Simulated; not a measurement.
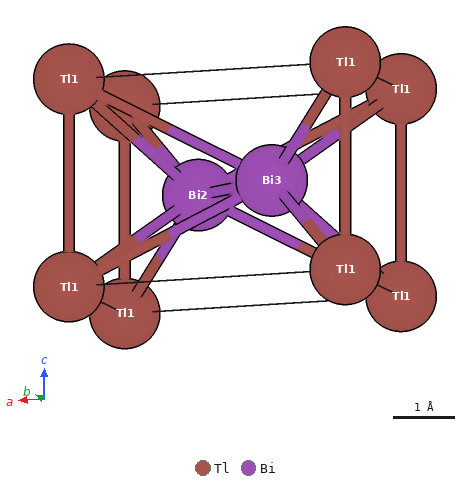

Figure 1. The starting structure (ball-and-stick view of the cell of the calculation, seen at an oblique angle; atoms are numbered from 1 in the order of the input). Near neighbours in the crystal (not all of them lie inside the picture): Tl has 12 Bi at 3.82 Å and 2 Tl at 3.45 Å; Bi has 5 Bi at 3.41 to 3.45 Å and 6 Tl at 3.82 Å.

## TlBi2: geometry relaxation (part 1 of 3)

- system: TlBi2 (P6/mmm, 3 atoms in the cell)
- method: DFT, PBE, plane waves, PAW, no spin polarisation

The structure derives from a Materials Project entry. Figures and captions count atoms from 1; the log counts them from 0 in places.

## Input file
```yaml
crystal:
  lattice:
    - [5.9023643695, 0.0, 0.0]
    - [-2.9511821848, 5.1115974864, 0.0]
    - [0.0, 0.0, 3.449897856]
  atoms:
    - { symbol: Tl, position: [0.0, 0.0, 0.0] }
    - { symbol: Bi, position: [0.6666666667, 0.3333333333, 0.5] }
    - { symbol: Bi, position: [0.3333333333, 0.6666666667, 0.5] }
basis:
  ecutwfc: 240.0
kpoints:
  mp_grid: { grid: [9, 9, 12] }
hamiltonian:
  xc: pbe
scf:
  occupations: { method: fermi_dirac, width: 0.15 }
output:
  forces: true
  stress: true
  eigenvalues: true
relax:
  adjacent_minimum: "off"
  f_tol: 0.01
  max_steps: 30
  cell: { stress_tol: 0.1, fix: [volume] }
```

Hardware: 1 thread of Intel Xeon (Granite Rapids), 16 GiB of memory available, shared host.

Command:
```bash
dft run input.yaml --threads 1 --pin off --max-ram 2560MiB --backend cpu --events-out ev --progress --plain --runs-dir out
```

## The program's output
```
Warning: basis.ecutwfc = 240 eV is below the records' recommended 420 eV, and the density's cutoff is lower with it unless basis.ecutrho_ratio is high enough to keep the records' density cutoff: compare with a run at a higher cutoff
band count auto-derived: 27 (N_el = 43.0; filled up to band 22; 26 by the electrons, moments and atoms)
Engine: dft, x86_64-unknown-linux-gnu
Pseudopotentials: kind: paw
Pseudopotential: Tl, paw, valence charge 13, recommended cutoff 420 eV (normal), Tl.paw
Pseudopotential: Bi, paw, valence charge 15, recommended cutoff 420 eV (normal), Bi.paw
Functional definition: PBE
  parameter kappa = 0.804
  parameter beta = 0.06672455060314922
  exchange = pbe_x(kappa = kappa, mu = beta*pi^2/3)
  correlation = pbe_c(beta = beta)
Crystal: 3 atoms, lattice volume = 104.085 Å³
Basis set: ecut = 240 eV, 903 PW (Γ), exchange–correlation on 60×60×36 points (8 copies of the dense FFT grid, shifted against one another)
Bands: 27, of which v1, the nominal top of the filled ones, is band 22 counted from 1 (21 counted from 0)
Symmetry: 24 space group operations
Space group: P6/mmm (ITA 191), of the structure as read, at distance tolerance 4.7e-5 Å
k-points: 84 of 972
Non-local potential: Tl, projectors of the file, l = 0: 2, l = 1: 2, l = 2: 2, l = 3: 1
Non-local potential: Bi, projectors of the file, l = 0: 2, l = 1: 2, l = 2: 2, l = 3: 2
PAW form: soft (Blöchl's): semilocal exchange-correlation on the pseudo side does not see the compensation charge
PAW one-centre angular grid: Tl, 590 points (default); XC on 64 Gauss nodes
PAW one-centre angular grid: Bi, 590 points (default); XC on 64 Gauss nodes
Initial density: superposition of atomic densities (neutral atoms: chi_scale 0, normalization atom), corrected by the library's trained network
Initial wavefunctions: pseudopotential atomic-orbital guess
Functional: x = pbe(κ = 0.804, μ = 0.2195149727645171), c = pbe(β = 0.06672455060314922)
SCF iter   1: F=—  HF=-36233.062303 eV  |F-HF|=—  |Δ(HF+E_count)|=         —  Δρ=1.96e-2  dr2=1.75e-1  ethr=1.77e-3  ⟨swp⟩=5.9  Hψ=9088  notcnv=0
preconditioner: auto → Kerker (q_TF=auto, 2.355 Å⁻¹)  [metal: Δε(μ)=0.016 eV  Ē_g=17.568 eV  σ=0.150 eV  W_gap=0.03  n_scr=26 (ndim 8)  ℏωp=23.9 eV  f_vac=0.000  D(μ)=1.58/eV (n_scr^D=6)]
SCF iter   2: F=—  HF=-36232.990502 eV  |F-HF|=—  |Δ(HF+E_count)|=   7.18e-2  Δρ=8.96e-3  dr2=3.02e-2  ethr=4.08e-4  ⟨swp⟩=3.0  Hψ=5052  notcnv=0
SCF iter   3: F=—  HF=-36232.982417 eV  |F-HF|=—  |Δ(HF+E_count)|=   8.08e-3  Δρ=1.34e-3  dr2=1.03e-3  ethr=7.02e-5  ⟨swp⟩=2.0  Hψ=3787  notcnv=0
SCF iter   4: F=—  HF=-36232.982892 eV  |F-HF|=—  |Δ(HF+E_count)|=   4.75e-4  Δρ=1.63e-4  dr2=7.16e-5  ethr=2.39e-6  ⟨swp⟩=2.0  Hψ=2875  notcnv=0
SCF iter   5: F=—  HF=-36232.982819 eV  |F-HF|=—  |Δ(HF+E_count)|=   7.31e-5  Δρ=4.82e-5  dr2=5.87e-6  ethr=1.67e-7  ⟨swp⟩=2.3  Hψ=3004  notcnv=0
SCF iter   6: F=—  HF=-36232.982818 eV  |F-HF|=—  |Δ(HF+E_count)|=   8.95e-7  Δρ=1.21e-5  dr2=2.00e-7  ethr=1.36e-8  ⟨swp⟩=2.0  Hψ=2846  notcnv=0
SCF iter   7: F=-36232.982818 eV  HF=-36232.982818 eV  |F-HF|=1.26e-9  |Δ(HF+E_count)|=   8.85e-9  Δρ=4.08e-6  dr2=2.49e-8  ethr=2.33e-10  ⟨swp⟩=5.1  Hψ=8989  notcnv=0
SCF 1 converged in 7 iterations: F = -36232.982818 eV  dr2 = 2.49e-8
  greatest PAW one-centre occupation: 1.002 electrons in one spin orbital (limit 2), on the Bi atom at site 2 (counted from 0), in its partial waves of l = 2
relax step   1: F+E_penalty+E_count = -36232.98281818 eV  Δ(F+E_penalty+E_count) = +0.000e0 eV  max|allowed force component| = 2.344e-16 eV/Å  Δτ_max = 0.0000 Å  P = -1.961 GPa  Ω = 104.085 Å³  fix = [volume]  reactions: volume -1.961 GPa  (7 SCF iters, dr2 threshold 1.00e-7 eV, accepted)
Initial density: handed on by an earlier stage of this run
Initial wavefunctions: those handed on with the density
iter 1 solved again at ethr=1.57e-7 eV; its pass at ethr=3.10e-3 eV (dr2=6.76e-5 eV) is discarded
SCF iter   1: F=—  HF=-36232.982504 eV  |F-HF|=—  |Δ(HF+E_count)|=         —  Δρ=1.32e-4  dr2=1.61e-5  ethr=1.57e-7  ⟨swp⟩=2.1  Hψ=10966  notcnv=0
preconditioner: auto → Kerker (q_TF=auto, 2.355 Å⁻¹)  [metal: Δε(μ)=0.045 eV  Ē_g=17.787 eV  σ=0.150 eV  W_gap=0.07  n_scr=26 (ndim 8)  ℏωp=23.9 eV  f_vac=0.000  D(μ)=1.59/eV (n_scr^D=6)]
SCF iter   2: F=—  HF=-36232.982465 eV  |F-HF|=—  |Δ(HF+E_count)|=   3.85e-5  Δρ=7.79e-5  dr2=7.34e-6  ethr=3.73e-8  ⟨swp⟩=1.0  Hψ=2268  notcnv=0
SCF iter   3: F=—  HF=-36232.982464 eV  |F-HF|=—  |Δ(HF+E_count)|=   1.29e-6  Δρ=1.41e-5  dr2=4.00e-7  ethr=1.71e-8  ⟨swp⟩=2.0  Hψ=2570  notcnv=0
SCF iter   4: F=-36232.982464 eV  HF=-36232.982464 eV  |F-HF|=1.18e-8  |Δ(HF+E_count)|=   5.96e-8  Δρ=4.50e-6  dr2=2.71e-8  ethr=2.03e-10  ⟨swp⟩=4.8  Hψ=8536  notcnv=0
SCF 2 converged in 4 iterations: F = -36232.982464 eV  dr2 = 2.71e-8
relax step   2: F+E_penalty+E_count = -36232.98246381 eV  Δ(F+E_penalty+E_count) = +3.544e-4 eV  max|allowed force component| = 8.018e-17 eV/Å  Δτ_max = 0.0000 Å  P = -1.965 GPa  Ω = 104.085 Å³  energy of the carried Pulay correction = +2.043e-4 eV  fix = [volume]  (4 SCF iters, dr2 threshold 8.75e-8 eV, rejected (line search))
iter 1 solved again at ethr=9.50e-8 eV; its pass at ethr=3.10e-3 eV (dr2=4.09e-5 eV) is discarded
SCF iter   1: F=—  HF=-36232.982944 eV  |F-HF|=—  |Δ(HF+E_count)|=         —  Δρ=1.04e-4  dr2=9.00e-6  ethr=9.50e-8  ⟨swp⟩=2.1  Hψ=10943  notcnv=0
preconditioner: auto → Kerker (q_TF=auto, 2.355 Å⁻¹)  [metal: Δε(μ)=0.021 eV  Ē_g=17.790 eV  σ=0.150 eV  W_gap=0.03  n_scr=26 (ndim 8)  ℏωp=23.9 eV  f_vac=0.000  D(μ)=1.58/eV (n_scr^D=6)]
SCF iter   2: F=—  HF=-36232.982904 eV  |F-HF|=—  |Δ(HF+E_count)|=   3.94e-5  Δρ=6.05e-5  dr2=4.10e-6  ethr=2.09e-8  ⟨swp⟩=1.0  Hψ=2269  notcnv=0
SCF iter   3: F=—  HF=-36232.982910 eV  |F-HF|=—  |Δ(HF+E_count)|=   5.81e-6  Δρ=9.91e-6  dr2=1.95e-7  ethr=9.54e-9  ⟨swp⟩=2.0  Hψ=2595  notcnv=0
SCF iter   4: F=—  HF=-36232.982910 eV  |F-HF|=—  |Δ(HF+E_count)|=   3.56e-8  Δρ=2.87e-6  dr2=1.59e-8  ethr=4.53e-10  ⟨swp⟩=2.0  Hψ=3676  notcnv=0
SCF iter   5: F=—  HF=-36232.982910 eV  |F-HF|=—  |Δ(HF+E_count)|=  8.22e-10  Δρ=1.12e-6  dr2=9.90e-10  ethr=3.69e-11  ⟨swp⟩=2.0  Hψ=2848  notcnv=0
SCF iter   6: F=-36232.982910 eV  HF=-36232.982910 eV  |F-HF|=0.00e0  |Δ(HF+E_count)|=  3.86e-10  Δρ=1.93e-7  dr2=5.41e-11  ethr=1.00e-12  ⟨swp⟩=4.4  Hψ=8179  notcnv=0
SCF 3 converged in 6 iterations: F = -36232.982910 eV  dr2 = 5.41e-11
relax step   3: F+E_penalty+E_count = -36232.98291021 eV  Δ(F+E_penalty+E_count) = -9.202e-5 eV  max|allowed force component| = 9.252e-17 eV/Å  Δτ_max = 0.0000 Å  P = -1.961 GPa  Ω = 104.085 Å³  energy of the carried Pulay correction = +4.463e-5 eV  fix = [volume]  reactions: volume -1.961 GPa  (6 SCF iters, accepted)
Initial wavefunctions: pseudopotential atomic-orbital guess (no wavefunctions were taken with the density)
iter 1 solved again at ethr=7.71e-8 eV; its pass at ethr=3.10e-3 eV (dr2=3.31e-5 eV) is discarded
SCF iter   1: F=—  HF=-36232.980007 eV  |F-HF|=—  |Δ(HF+E_count)|=         —  Δρ=3.68e-5  dr2=5.00e-7  ethr=7.71e-8  ⟨swp⟩=3.4  Hψ=15657  notcnv=0
SCF iter   2: F=—  HF=-36232.979955 eV  |F-HF|=—  |Δ(HF+E_count)|=   5.18e-5  Δρ=2.08e-5  dr2=1.62e-7  ethr=1.16e-9  ⟨swp⟩=2.1  Hψ=3645  notcnv=0
SCF iter   3: F=—  HF=-36232.979955 eV  |F-HF|=—  |Δ(HF+E_count)|=   3.89e-8  Δρ=1.22e-6  dr2=8.17e-10  ethr=3.76e-10  ⟨swp⟩=2.1  Hψ=3462  notcnv=0
SCF iter   4: F=—  HF=-36232.979955 eV  |F-HF|=—  |Δ(HF+E_count)|=  2.04e-10  Δρ=3.44e-7  dr2=1.21e-10  ethr=1.00e-12  ⟨swp⟩=6.0  Hψ=9827  notcnv=0
SCF iter   5: F=-36232.979955 eV  HF=-36232.979955 eV  |F-HF|=1.46e-11  |Δ(HF+E_count)|=  1.53e-10  Δρ=7.57e-8  dr2=1.11e-11  ethr=1.00e-12  ⟨swp⟩=3.9  Hψ=6815  notcnv=0
SCF 4 converged in 5 iterations: F = -36232.979955 eV  dr2 = 1.11e-11
relax step   4: F+E_penalty+E_count = -36232.97995484 eV  Δ(F+E_penalty+E_count) = +2.955e-3 eV  max|allowed force component| = 8.635e-17 eV/Å  Δτ_max = 0.0000 Å  P = -1.958 GPa  Ω = 104.085 Å³  fix = [volume]  reactions: volume -1.958 GPa  stress off target by 1.57e-1 GPa on what of the cell is left free  SCF on the basis re-selected at this cell (its energy is not comparable with the rows above)  (5 SCF iters)
basis re-selected at this cell: Δ(F+E_penalty+E_count) = +2.955e-3 eV, ΔP = +0.003 GPa vs the last step (what re-selecting the basis moved, of the pressure what is left beyond the Pulay correction that the steps carried, after the strain that the cell walked since its last selection, with what the two solves' SCF thresholds leave and, on support functions, any second-order correction that the steps lacked; it is no measure of the basis error at this ecutwfc). This SCF's stress stands 1.57e-1 GPa from its target on what of the cell is left free (relax.cell.stress_tol is 1.00e-1 GPa) and its largest allowed force component is 8.64e-17 eV/Å (relax.f_tol is 1.00e-2 eV/Å): not within both, so this SCF does not close the relaxation
iter 1 solved again at ethr=5.37e-9 eV; its pass at ethr=3.10e-3 eV (dr2=2.31e-6 eV) is discarded
SCF iter   1: F=—  HF=-36232.980094 eV  |F-HF|=—  |Δ(HF+E_count)|=         —  Δρ=2.42e-5  dr2=5.41e-7  ethr=5.37e-9  ⟨swp⟩=2.0  Hψ=10945  notcnv=0
preconditioner: auto → Kerker (q_TF=auto, 2.355 Å⁻¹)  [metal: Δε(μ)=0.024 eV  Ē_g=17.790 eV  σ=0.150 eV  W_gap=0.04  n_scr=26 (ndim 8)  ℏωp=23.9 eV  f_vac=0.000  D(μ)=1.59/eV (n_scr^D=6)]
SCF iter   2: F=—  HF=-36232.980053 eV  |F-HF|=—  |Δ(HF+E_count)|=   4.11e-5  Δρ=1.43e-5  dr2=2.38e-7  ethr=1.26e-9  ⟨swp⟩=2.0  Hψ=3183  notcnv=0
SCF iter   3: F=-36232.980053 eV  HF=-36232.980053 eV  |F-HF|=5.56e-9  |Δ(HF+E_count)|=   3.87e-8  Δρ=2.54e-6  dr2=1.39e-8  ethr=1.44e-10  ⟨swp⟩=3.3  Hψ=8257  notcnv=0
SCF 5 converged in 3 iterations: F = -36232.980053 eV  dr2 = 1.39e-8
relax step   5: F+E_penalty+E_count = -36232.98005303 eV  Δ(F+E_penalty+E_count) = -9.818e-5 eV  max|allowed force component| = 2.467e-17 eV/Å  Δτ_max = 0.0000 Å  P = -1.958 GPa  Ω = 104.085 Å³  energy of the carried Pulay correction = +6.465e-5 eV  fix = [volume]  reactions: volume -1.958 GPa  (3 SCF iters, dr2 threshold 6.18e-8 eV, accepted)
iter 1 solved again at ethr=7.74e-8 eV; its pass at ethr=3.10e-3 eV (dr2=3.33e-5 eV) is discarded
SCF iter   1: F=—  HF=-36232.979428 eV  |F-HF|=—  |Δ(HF+E_count)|=         —  Δρ=2.39e-5  dr2=2.26e-7  ethr=7.74e-8  ⟨swp⟩=3.4  Hψ=15584  notcnv=0
SCF iter   2: F=—  HF=-36232.979380 eV  |F-HF|=—  |Δ(HF+E_count)|=   4.76e-5  Δρ=1.36e-5  dr2=8.10e-8  ethr=5.25e-10  ⟨swp⟩=2.0  Hψ=4007  notcnv=0
SCF iter   3: F=—  HF=-36232.979380 eV  |F-HF|=—  |Δ(HF+E_count)|=   2.06e-8  Δρ=1.13e-6  dr2=2.66e-9  ethr=1.88e-10  ⟨swp⟩=2.1  Hψ=3182  notcnv=0
SCF iter   4: F=—  HF=-36232.979380 eV  |F-HF|=—  |Δ(HF+E_count)|=  4.07e-10  Δρ=5.67e-7  dr2=9.39e-10  ethr=6.18e-12  ⟨swp⟩=1.3  Hψ=2628  notcnv=0
SCF iter   5: F=-36232.979380 eV  HF=-36232.979380 eV  |F-HF|=2.18e-11  |Δ(HF+E_count)|=  1.82e-10  Δρ=1.65e-7  dr2=2.29e-11  ethr=1.00e-12  ⟨swp⟩=3.2  Hψ=8466  notcnv=0
SCF 6 converged in 5 iterations: F = -36232.979380 eV  dr2 = 2.29e-11
relax step   6: F+E_penalty+E_count = -36232.97938024 eV  Δ(F+E_penalty+E_count) = +6.728e-4 eV  max|allowed force component| = 7.401e-17 eV/Å  Δτ_max = 0.0000 Å  P = -1.957 GPa  Ω = 104.085 Å³  fix = [volume]  reactions: volume -1.957 GPa  stress off target by 1.45e-1 GPa on what of the cell is left free  SCF on the basis re-selected at this cell (its energy is not comparable with the rows above)  (5 SCF iters)
basis re-selected at this cell: Δ(F+E_penalty+E_count) = +6.728e-4 eV, ΔP = +0.000 GPa vs the last step (what re-selecting the basis moved, of the pressure what is left beyond the Pulay correction that the steps carried, after the strain that the cell walked since its last selection, with what the two solves' SCF thresholds leave and, on support functions, any second-order correction that the steps lacked; it is no measure of the basis error at this ecutwfc). This SCF's stress stands 1.45e-1 GPa from its target on what of the cell is left free (relax.cell.stress_tol is 1.00e-1 GPa) and its largest allowed force component is 7.40e-17 eV/Å (relax.f_tol is 1.00e-2 eV/Å): not within both, so this SCF does not close the relaxation
iter 1 solved again at ethr=4.61e-9 eV; its pass at ethr=3.10e-3 eV (dr2=1.98e-6 eV) is discarded
SCF iter   1: F=—  HF=-36232.979509 eV  |F-HF|=—  |Δ(HF+E_count)|=         —  Δρ=2.24e-5  dr2=4.72e-7  ethr=4.61e-9  ⟨swp⟩=2.1  Hψ=10947  notcnv=0
preconditioner: auto → Kerker (q_TF=auto, 2.355 Å⁻¹)  [metal: Δε(μ)=0.052 eV  Ē_g=17.787 eV  σ=0.150 eV  W_gap=0.09  n_scr=26 (ndim 8)  ℏωp=23.9 eV  f_vac=0.000  D(μ)=1.59/eV (n_scr^D=6)]
SCF iter   2: F=—  HF=-36232.979469 eV  |F-HF|=—  |Δ(HF+E_count)|=   4.01e-5  Δρ=1.33e-5  dr2=2.07e-7  ethr=1.10e-9  ⟨swp⟩=2.0  Hψ=3342  notcnv=0
SCF iter   3: F=-36232.979469 eV  HF=-36232.979469 eV  |F-HF|=4.88e-9  |Δ(HF+E_count)|=   3.37e-8  Δρ=2.40e-6  dr2=1.24e-8  ethr=1.23e-10  ⟨swp⟩=3.4  Hψ=8245  notcnv=0
SCF 7 converged in 3 iterations: F = -36232.979469 eV  dr2 = 1.24e-8
```

Time and hardware: the PBE fixed-volume relaxation behind this (3 atoms in its input) took 44 s (wall time) on one thread of Intel Xeon 6975P-C (Granite Rapids). The machine was shared, so the time is rough. The program was a development build.
